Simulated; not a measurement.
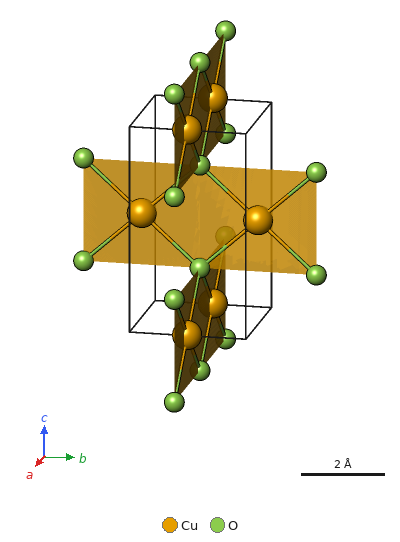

The structure as given in the input (polyhedral view of the cell of the calculation, seen slightly off an axis; polyhedra are completed across the faces of the cell).

**Single-point calculation of CuO**

System: CuO (Cccm, 4 atoms in the cell).
Method: DFT r2SCAN, scalar-relativistic, plane waves, PAW, no spin polarisation.

The structure derives from an entry of the Crystallography Open Database.

The input:
```yaml
crystal:
  lattice:
    - [2.0408988239, -2.0350845128, 0.1626306178]
    - [2.0408988239, 2.0350845128, 0.1626306178]
    - [-0.4108978509, 0.0, 5.1447703929]
  atoms:
    - { symbol: Cu, position: [-0.00575, 0.49425, 0.00185] }
    - { symbol: Cu, position: [0.49425, -0.00575, 0.50185] }
    - { symbol: O, position: [0.494303912, 0.4941960879, 0.25185] }
    - { symbol: O, position: [0.4941960879, 0.494303912, 0.75185] }
basis:
  ecutwfc: 500
  ecutrho_ratio: 4
kpoints:
  mp_grid: { grid: [12, 12, 8] }
hamiltonian:
  xc: r2scan
scf:
  occupations: { method: gaussian, width: 0.05 }
output:
  forces: true
  stress: true
  eigenvalues: true
```

Run on 4 threads of Intel Xeon @ 2.50GHz (Skylake/Cascade Lake), 12 GiB of memory available, shared host.

Launched with:
```bash
dft run input.yaml --threads 4 --pin off --max-ram 10240MiB --backend cpu --events-out ev --progress --plain --runs-dir out
```

What the program printed:
```
Engine: dft, x86_64-unknown-linux-gnu
Pseudopotentials: kind: paw
Pseudopotential: Cu, paw, valence charge 19, recommended cutoff 500 eV (meta_gga), Cu.paw
Pseudopotential: O, paw, valence charge 6, recommended cutoff 500 eV (meta_gga), O.paw
Functional definition: r2SCAN
  parameter k0 = 0.174
  parameter k1 = 0.065
  parameter a1 = 4.9479
  exchange = r2scan_x(k0 = k0, k1 = k1, a1 = a1)
  correlation = r2scan_c
Crystal: 4 atoms, lattice volume = 43.009 Å³
Basis set: ecut = 500 eV, 1083 PW (Γ), exchange–correlation on 96×96×160 points (64 copies of the dense FFT grid, shifted against one another)
Bands: 30, of which v1, the nominal top of the filled ones, is band 25 counted from 1 (24 counted from 0)
Symmetry: 4 space group operations
Space group: C2/c (ITA 15), of the structure as read, at distance tolerance 3.5e-5 Å
k-points: 320 of 1152
Non-local potential: Cu, projectors of the file, l = 0: 3, l = 1: 2, l = 2: 3, l = 3: 1
Non-local potential: O, projectors of the file, l = 0: 2, l = 1: 2, l = 2: 1
PAW form: soft (Blöchl's): semilocal exchange-correlation on the pseudo side does not see the compensation charge
PAW frozen core: Cu, regenerated for the run's functional (the file was generated under x = pbe(κ = 0.804, μ = 0.2195149727645171), c = pbe(β = 0.06672455060314922))
PAW frozen core: O, regenerated for the run's functional (the file was generated under x = pbe(κ = 0.804, μ = 0.2195149727645171), c = pbe(β = 0.06672455060314922))
PAW one-centre angular grid: Cu, 590 points (default); XC on 160 Gauss nodes
PAW one-centre angular grid: O, 302 points (default); XC on 160 Gauss nodes
Initial density: superposition of atomic densities (neutral atoms: chi_scale 0, normalization atom), corrected by the library's trained network
Initial wavefunctions: pseudopotential atomic-orbital guess
Functional: x = r2scan, c = r2scan; τ floored in thin density (d = 2e-4 eV/Å³)
SCF iter   1: F=—  HF=-14397.278210 eV  |F-HF|=—  |Δ(HF+E_count)|=         —  Δρ=2.57e-2  dr2=1.48e-1  dr2_τ=7.98e-2  ethr=1.77e-3  ⟨swp⟩=5.6  Hψ=33947  notcnv=0
preconditioner: auto → LDOS  [metal: Δε(μ)=0.001 eV  Ē_g=12.131 eV  σ=0.050 eV  W_gap=0.02  n_scr=16 (ndim 8)  ℏωp=33.0 eV  f_vac=0.038  D(μ)=2.74/eV (n_scr^D=36)  β→1.0]
SCF iter   2: F=—  HF=-14397.321312 eV  |F-HF|=—  |Δ(HF+E_count)|=   4.31e-2  Δρ=1.90e-2  dr2=8.56e-2  dr2_τ=3.06e-3  ethr=2.95e-4  ⟨swp⟩=2.9  Hψ=21155  notcnv=0  defer=211
SCF iter   3: F=—  HF=-14397.290296 eV  |F-HF|=—  |Δ(HF+E_count)|=   3.10e-2  Δρ=1.01e-2  dr2=2.84e-2  dr2_τ=2.89e-4  ethr=1.71e-4  ⟨swp⟩=2.1  Hψ=18226  notcnv=0  defer=211
SCF iter   4: F=—  HF=-14397.286716 eV  |F-HF|=—  |Δ(HF+E_count)|=   3.58e-3  Δρ=6.33e-3  dr2=1.14e-2  dr2_τ=1.65e-4  ethr=5.67e-5  ⟨swp⟩=1.8  Hψ=11222  notcnv=0  defer=211
SCF iter   5: F=—  HF=-14397.284524 eV  |F-HF|=—  |Δ(HF+E_count)|=   2.19e-3  Δρ=1.33e-3  dr2=4.93e-4  dr2_τ=9.12e-6  ethr=2.28e-5  ⟨swp⟩=2.0  Hψ=12244  notcnv=0  defer=211
SCF iter   6: F=—  HF=-14397.284451 eV  |F-HF|=—  |Δ(HF+E_count)|=   7.36e-5  Δρ=1.65e-4  dr2=7.45e-6  dr2_τ=1.72e-7  ethr=9.86e-7  ⟨swp⟩=2.0  Hψ=12682  notcnv=0  defer=211
SCF iter   7: F=—  HF=-14397.284450 eV  |F-HF|=—  |Δ(HF+E_count)|=   1.12e-6  Δρ=1.04e-5  dr2=2.06e-8  dr2_τ=3.12e-9  ethr=2.00e-10  ⟨swp⟩=6.6  Hψ=44822  notcnv=0
SCF iter   8: F=-14397.284450 eV  HF=-14397.284450 eV  |F-HF|=2.38e-10  |Δ(HF+E_count)|=   2.53e-8  Δρ=1.31e-6  dr2=4.42e-10  dr2_τ=6.68e-11  ethr=4.12e-11  ⟨swp⟩=2.0  Hψ=28793  notcnv=0
SCF 1 converged in 8 iterations: F = -14397.284450 eV  dr2 = 4.42e-10
  greatest PAW one-centre occupation: 1.000 electrons in one spin orbital (limit 2), on the Cu atom at site 1 (counted from 0), in its partial waves of l = 0
```

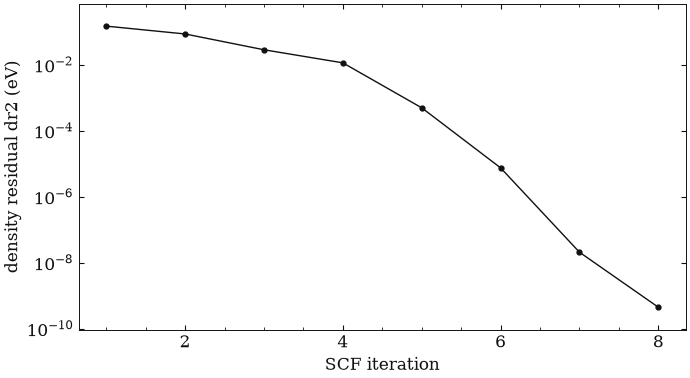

Convergence of the self-consistent field: density residual dr2 against the SCF iteration. The residual falls at every step.

```
SCF converged after 8 iterations
Free energy (F): -14397.284450 eV
Harris-Foulkes:  -14397.284450 eV  (|F-HF|=2.38e-10)
Internal energy: -14397.281179 eV  (E = F + TS)
E sigma→0 (E₀):  -14397.282814 eV
Entropy (-TS):   -0.003270 eV (-0.818 meV/atom)
Fermi energy:    11.244359 eV
--- Per-component energies (eV) ---
  E_band       = -969.896483
  E_kinetic    = 943.890668
  E_local      = -10059.326041  (includes V_loc(G=0)·N_el)
  E_nonlocal   = 885.533336
  E_hartree    = 4365.457630
  E_xc         = -311.645096
  E_vxc        = -455.657123  (∫ρ·V_xc dr)
  E_paw        = -3670.957205  (= ΣΔE_a)
  E_vpaw       = -1045.745996  (= ΣTr[D̂ρ^β])
  E_aug_tail   = 0.002374  (compensation charges beyond the density's cutoff)
  E_vtau       = 30.490491  (kinetic-family band-sum trace: ∫τ·v_τ [+ j·A + Jᵃ·Aᵃ] dr)
  E_ewald      = -6549.570748
  E_core_change = -0.666098  (= ΣΔE_core)
  E_smearing   = -0.003270  (= −TS)
  E_closure    = -0.000000  (closes the sum)
  Σ components = -14397.284450   (vs F -14397.284450, Δ=0.00e0)
--- Forces (eV/Å), atoms counted from 1 ---
  atom   1  Cu     0.00000000     0.00000000     0.00000000
  atom   2  Cu     0.00000000     0.00000000     0.00000000
  atom   3  O      0.00000000     0.00009602     0.00000000
  atom   4  O     -0.00000000    -0.00009602    -0.00000000
  max |Σ_I F_I| component: 0.00e0 eV/Å
--- Stress (GPa, compression-positive) ---
       -0.294959      -0.000000       0.132814
       -0.000000      -0.226473      -0.000000
        0.132818      -0.000000      -1.934912
  P = ⅓ Tr σ = -0.8188 GPa (-8.188 kbar)
--- Band table (eV; the first three rows and the last of 320) ---
  k-point 0: bands = ["-105.5175", "-105.5172", "-61.4515", "-61.4515", "-61.4226", "-61.4163", "-61.1378", "-61.1378", "-10.0073", "-8.7180", "2.5647", "5.4269", "5.4389", "7.1931", "7.4681", "7.4706", "7.6164", "7.8508", "8.2713", "8.5708", "8.5758", "8.5769", "8.6628", "8.9580", "11.8936", "11.9095", "12.9550", "17.8065", "18.9992", "25.3297"]
  k-point 1: bands = ["-105.5175", "-105.5172", "-61.4515", "-61.4515", "-61.4224", "-61.4165", "-61.1378", "-61.1378", "-9.9658", "-8.7773", "2.7197", "5.4357", "5.4469", "7.1478", "7.3701", "7.3718", "7.5297", "7.6172", "8.3876", "8.5802", "8.6595", "8.7148", "8.7205", "8.9229", "11.8246", "11.8399", "13.1696", "17.2900", "19.6448", "25.3762"]
  k-point 2: bands = ["-105.5175", "-105.5172", "-61.4515", "-61.4515", "-61.4217", "-61.4172", "-61.1378", "-61.1378", "-9.8454", "-8.9403", "3.1656", "5.4581", "5.4670", "6.5677", "7.1861", "7.1865", "7.3905", "7.6145", "8.4813", "8.5894", "8.6501", "8.8301", "9.0242", "9.0305", "11.6434", "11.6566", "13.7002", "16.5244", "20.7784", "25.5183"]
  k-point 319: bands = ["-105.5160", "-105.5160", "-61.4648", "-61.4648", "-61.4168", "-61.4168", "-61.1486", "-61.1486", "-8.6056", "-8.6056", "4.9251", "4.9251", "5.0197", "5.0197", "5.3567", "5.3567", "8.0252", "8.0252", "8.5822", "8.5822", "9.0273", "9.0273", "9.6318", "9.6318", "10.7835", "10.7835", "15.4560", "15.4560", "22.6842", "22.6842"]
```

Summary:

```csv
quantity,value
outcome,converged
space group (tolerance 0.01 Å),Cccm (66)
electrons treated,50
free energy,−14397.2844 eV
Fermi energy,11.244 eV
gap on the k-point mesh,none (metallic)
pressure,−0.82 GPa
largest force (length of the vector),under 0.001 eV/Å
wall time,18 s (CPU time 63 s)
peak memory,0.8 GiB
```

The run has no spin polarisation, so a magnetic state may lie lower.
